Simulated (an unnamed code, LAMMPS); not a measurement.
# Gap against volume in glassy 47SiO2-40B2O3-7CaO-7Na2O (mol %) (112 atoms)

Density of this cell: 2.34 g/cm³. The cell holds 112 atoms: 14 Si, 24 B, 2 Ca, 4 Na and 68 O. Cell: a = 11.134 Å, b = 10.883 Å, c = 11.233 Å, α = 91.4°, β = 88.0°, γ = 89.9°. The starting structure: 112 atoms (14 Si, 24 B, 2 Ca, 4 Na, 68 O) placed at random at 2.17 g/cm³, melted at 3000 K for 20 ps at fixed volume with the Buckingham and Coulomb pair potential of Guillot and Sator (Geochim. Cosmochim. Acta 71, 1249 (2007)) with the boron terms of Wang et al. (J. Non-Cryst. Solids 498, 294 (2018)). Quenched from 3000 K to 300 K at 20 K/ps and fixed volume, held 10 ps at zero pressure, then minimised at fixed cell.

Calculated with the unnamed code: Kohn-Sham DFT, PBE, PAW (set soft_2), plane waves; cutoff 420 eV, Γ point, fixed occupations. The relaxed cell was scaled evenly and the atoms were relaxed at each volume. The gap is that between the highest filled and the lowest empty Kohn-Sham level on the run's k-points.

```
volume (Å³/atom)  gap (eV)
          10.928               4.327
          11.414                   ?
          11.778               4.080
          12.142               4.225
          12.506               4.198
          12.871                4.14
```

Task: Fit a straight line in ln V to the rows given and interpolate to the withheld row.

Worked fit:

A volume deformation potential makes the spacing linear in u = ln(V/V0), with V0 = 12.142 Å³ the relaxed volume; v is the spacing.

```
u = ln(V/V0)  v (eV)
   -0.105361  4.3269
  -0.0304591  4.0801
           0  4.2246
   0.0295588  4.1976
   0.0582690    4.14
```

With n = 5: mean u = -0.00959842, mean v = 4.19384, Σ(u − ū)² = 0.015837, Σ(u − ū)(v − v̄) = -0.013581. Slope b = -0.013581 / 0.015837 = -0.85755; intercept a = v̄ − b ū = 4.1856.

At the withheld volume u = -0.06188, and v = a + b u.

Prediction at 11.414: 4.239 eV. The run gave 4.155 eV, so the fit is high by 0.084 eV (2.0 % of the value).

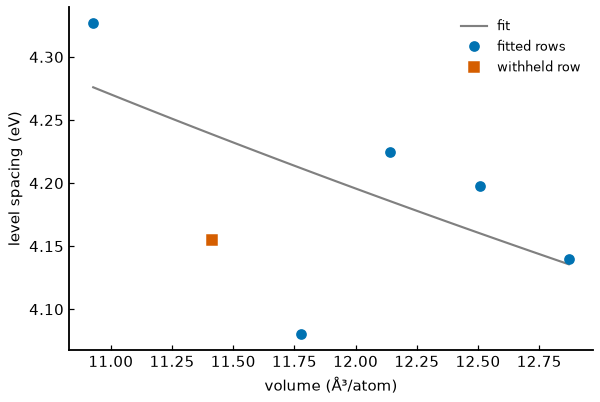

The fit, the rows that it rests on and the withheld row.

The rows follow a line only loosely (correlation 0.47 in size over all rows, under the 0.97 asked here), so the slope of -0.86 eV is a mean trend and no deformation potential. Among the rows given, the largest miss of the fit is at 11.778, by 0.13 eV (53 % of the range of the table).

Limits: The table spans 16 % in volume, wide for a linear law. Semilocal functionals tend to put gaps under measured ones. Only the Γ point is sampled. Atoms move by up to 0.8 Å in these relaxations, so the structure changes along the series. Defect or tail levels can set the spacing of a disordered cell.

Wall times in the study that this comes from, which may hold more runs than are used here (unnamed code, PBE, Na2CaSi7B12O34, 112 atoms, k-mesh 1×1×1, cutoff 420 eV), all on 4 threads of Arm Neoverse V2, shared host:

| run | runs | wall time |
| --- | --- | --- |
| SCF and DOS | 1 | 23 s |
| relaxation of atoms | 5 | 2.4 to 7.1 min each |

[Logs are printed without paths, hosts, clocks, repeated set-up lines and the standing remarks that a program may print on its own settings, such as how far it seeks lower states.]

[Hosts, paths, dates, database ids (printed as entryN), source tags and the programs' standing remarks are cut or masked in the printed files.]
